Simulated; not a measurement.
# C₂H₇BSi: a few dozen steps of dynamics

What does C₂H₇BSi do in its first 15 fs with a Langevin thermostat, with the temperature set to 1500 K?

Computed with an electronic-structure code, Gaussian basis. Level: r2SCAN/def2-SVP.

## (1) The geometry

An earlier PBE0-D4 in a triple-zeta def2 set relaxation fixed the geometry.

SMILES `CC1B[SiH2]1`, 11 atoms, charge 0, spin multiplicity 1.

Atoms are counted from 1 here; the program's logs count them from 0.

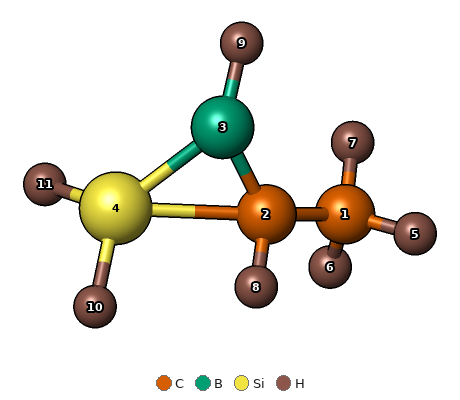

The structure; carbon orange, boron teal, silicon yellow, hydrogen brown; atoms are numbered from 1 in the order of the file.

As a file:

```mol
C2H7BSi
  3D, bonds by distance, orders not assigned

 11 11  0  0  0  0  0  0  0  0999 V2000
   -0.0658    1.5714    0.0866 C   0  0
    0.4290    0.1601   -0.0977 C   0  0
    0.6355   -0.8381    0.9789 B   0  0
   -0.2827   -1.7745   -0.3888 Si  0  0
    0.7670    2.2778    0.0058 H   0  0
   -0.7998    1.8470   -0.6756 H   0  0
   -0.5252    1.7071    1.0662 H   0  0
    0.8599    0.0017   -1.0932 H   0  0
    0.5392   -0.7392    2.1596 H   0  0
    0.2045   -2.0446   -1.7607 H   0  0
   -1.6961   -2.2258   -0.2604 H   0  0
  1  2  8  0
  2  3  8  0
  3  4  8  0
  1  5  8  0
  1  6  8  0
  1  7  8  0
  2  8  8  0
  3  9  8  0
  4 10  8  0
  4 11  8  0
  2  4  8  0
M  END
```

## (2) Dynamics

The input, in.yaml:

```yaml
crystal:
  periodic: [false, false, false]
  atoms:
    - {symbol: C, position_ang: [-0.065807, 1.571412, 0.086566]}
    - {symbol: C, position_ang: [0.428965, 0.160085, -0.097709]}
    - {symbol: B, position_ang: [0.635508, -0.838100, 0.978857]}
    - {symbol: Si, position_ang: [-0.282709, -1.774505, -0.388772]}
    - {symbol: H, position_ang: [0.766983, 2.277784, 0.005782]}
    - {symbol: H, position_ang: [-0.799805, 1.847014, -0.675622]}
    - {symbol: H, position_ang: [-0.525220, 1.707063, 1.066167]}
    - {symbol: H, position_ang: [0.859881, 0.001693, -1.093213]}
    - {symbol: H, position_ang: [0.539163, -0.739179, 2.159632]}
    - {symbol: H, position_ang: [0.204486, -2.044556, -1.760726]}
    - {symbol: H, position_ang: [-1.696145, -2.225813, -0.260361]}
basis:
  gaussian: {orbitals: def2-SVP}
hamiltonian: {xc: {name: r2SCAN}}
md: {timestep: 0.5 fs, n_steps: 30, ensemble: nvt_langevin, temperature: 1500, initial_velocities: maxwell_boltzmann, friction: 0.01, seed: 351}
```

The run is started by

```sh
$ dft run in.yaml --threads 2 --pin off --events-out ev --progress --plain --max-ram 4352MiB
```

Log (excerpt; [...] marks lines left out):

```text
Functional definition: r2SCAN
  name "r2SCAN"
  cite "Furness, Kaplan, Ning, Perdew & Sun, J. Phys. Chem. Lett. 11, 8208 (2020) doi:10.1021/acs.jpclett.0c02405"
  cite "Furness, Kaplan, Ning, Perdew & Sun, J. Phys. Chem. Lett. 11, 9248 (2020) doi:10.1021/acs.jpclett.0c03077"
  parent r2scan
[...]
1072 factors; their error is unknown
[...]
mean field -10732.81466702 eV, -394.4236640501 hartree, gradient 3.0e-5 eV, S^2 0.000000; 0 other end points of the search recorded, 0 dependent functions left out
[...]
reference -10732.81467753 eV, -394.4236644362 hartree; 19, 19 occupied and 76, 76 virtual orbitals, 1072 factors
md step     0: t =     0.00 fs  T =  1363.6 K  F+E_penalty+E_count = -10732.81466702 eV  E_kin = 1.938900 eV  (28 SCF iters)
[...]
md step     7: t =     3.50 fs  T =   898.8 K  F+E_penalty+E_count = -10732.17380481 eV  E_kin = 1.277934 eV  (31 SCF iters)
[...]
md step    14: t =     7.00 fs  T =   795.7 K  F+E_penalty+E_count = -10732.08010751 eV  E_kin = 1.131328 eV  (31 SCF iters)
[...]
md step    21: t =    10.50 fs  T =   929.5 K  F+E_penalty+E_count = -10732.15511840 eV  E_kin = 1.321643 eV  (31 SCF iters)
[...]
md step    28: t =    14.00 fs  T =   688.3 K  F+E_penalty+E_count = -10731.72283666 eV  E_kin = 0.978737 eV  (32 SCF iters)
[...]
md step    29: t =    14.50 fs  T =   715.3 K  F+E_penalty+E_count = -10731.65576706 eV  E_kin = 1.017054 eV  (32 SCF iters)
[...]
md step    30: t =    15.00 fs  T =   705.6 K  F+E_penalty+E_count = -10731.61383856 eV  E_kin = 1.003291 eV  (29 SCF iters)
Total energy: -10731.61384919 eV, -394.3795348085 hartree
Atom 0 at    -0.179444     1.658488     0.038197 Å, force     0.660536     1.845766    -2.133485 eV/Å
Atom 1 at     0.230551     0.240541     0.033371 Å, force     1.305660    -3.925112    -0.126645 eV/Å
Atom 2 at     0.694982    -0.847879     0.992532 Å, force    -0.588842     1.582209     1.037896 eV/Å
Atom 3 at    -0.155964    -1.873594    -0.317687 Å, force    -0.680103     0.049786    -1.256450 eV/Å
Atom 4 at     0.776864     2.210493     0.286516 Å, force    -0.575504    -0.163584    -0.417232 eV/Å
Atom 5 at    -0.494438     2.080060    -1.097361 Å, force     0.344524    -1.019561     3.262223 eV/Å
Atom 6 at    -0.809198     1.948550     0.905508 Å, force    -0.451379    -0.155856    -0.696415 eV/Å
Atom 7 at     0.414209    -0.293513    -0.994582 Å, force     0.032956     2.323787     0.189112 eV/Å
Atom 8 at     0.701273    -1.049814     2.194900 Å, force     0.322211     0.361438    -0.312113 eV/Å
Atom 9 at     0.257753    -1.843394    -1.783675 Å, force    -0.111920    -0.425199     0.356289 eV/Å
Atom 10 at    -1.565871    -2.326507    -0.287604 Å, force    -0.258140    -0.473674     0.096820 eV/Å
Dipole moment:    -0.106919     0.055104    -0.175813 e Å
```

Wall time 89 s (2 threads of Arm Neoverse V1, shared host).

## (3) The trajectory

Every 2 steps, with energies from the start:

```csv
time (fs),T (K),potential (meV),C1–H6 (Å)
0.0,1364,0.0,1.093
1.0,1201,103.5,1.160
2.0,1046,317.7,1.209
3.0,974,548.2,1.236
4.0,842,705.8,1.234
5.0,695,747.6,1.205
6.0,788,724.9,1.151
7.0,796,734.6,1.079
8.0,765,852.8,1.015
9.0,794,924.0,0.989
10.0,878,758.6,1.015
11.0,991,602.1,1.081
12.0,979,667.5,1.155
13.0,793,877.0,1.216
14.0,688,1091.8,1.251
15.0,706,1200.8,1.252
```

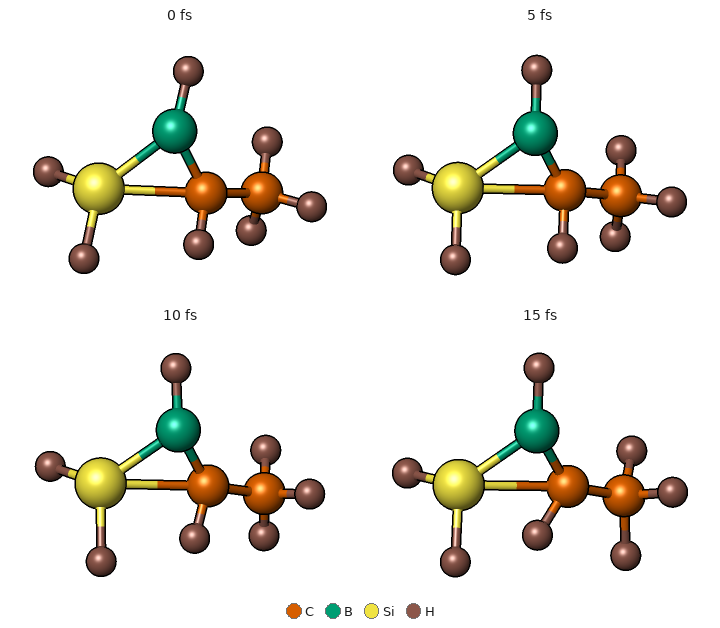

Four frames; sticks are those of the first frame.

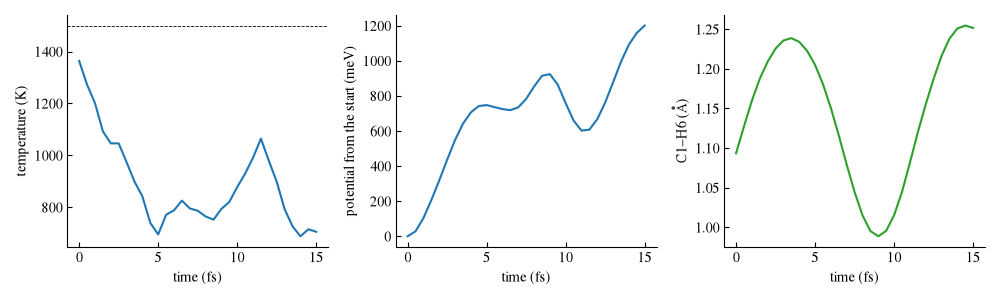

Temperature (the set value dashed), potential energy and the bond that swings most.

Positions (Å) and forces (eV/Å) at 15.0 fs:

```xyz
11

C    -0.179    1.658    0.038    0.661    1.846   -2.133
C     0.231    0.241    0.033    1.306   -3.925   -0.127
B     0.695   -0.848    0.993   -0.589    1.582    1.038
Si   -0.156   -1.874   -0.318   -0.680    0.050   -1.256
H     0.777    2.210    0.287   -0.576   -0.164   -0.417
H    -0.494    2.080   -1.097    0.345   -1.020    3.262
H    -0.809    1.949    0.906   -0.451   -0.156   -0.696
H     0.414   -0.294   -0.995    0.033    2.324    0.189
H     0.701   -1.050    2.195    0.322    0.361   -0.312
H     0.258   -1.843   -1.784   -0.112   -0.425    0.356
H    -1.566   -2.327   -0.288   -0.258   -0.474    0.097
```

## (4) What came out

```
                         quantity                           value
                           length              30 steps of 0.5 fs
temperature, first and last frame                     1364, 706 K
         temperature, second half  mean 830 K, from 688 to 1064 K
           swing of the potential                        1201 meV
                   range of C1–H6                0.989 to 1.255 Å
```

What this shows: From 1364 K at the start the temperature swings between 688 and 1364 K: with 11 atoms it has no steady value yet; starting near a minimum, about half of the kinetic energy flows into the potential. C1–H6 swings most, by 0.27 Å; no bond breaks. A run of 15 fs gives no averages.
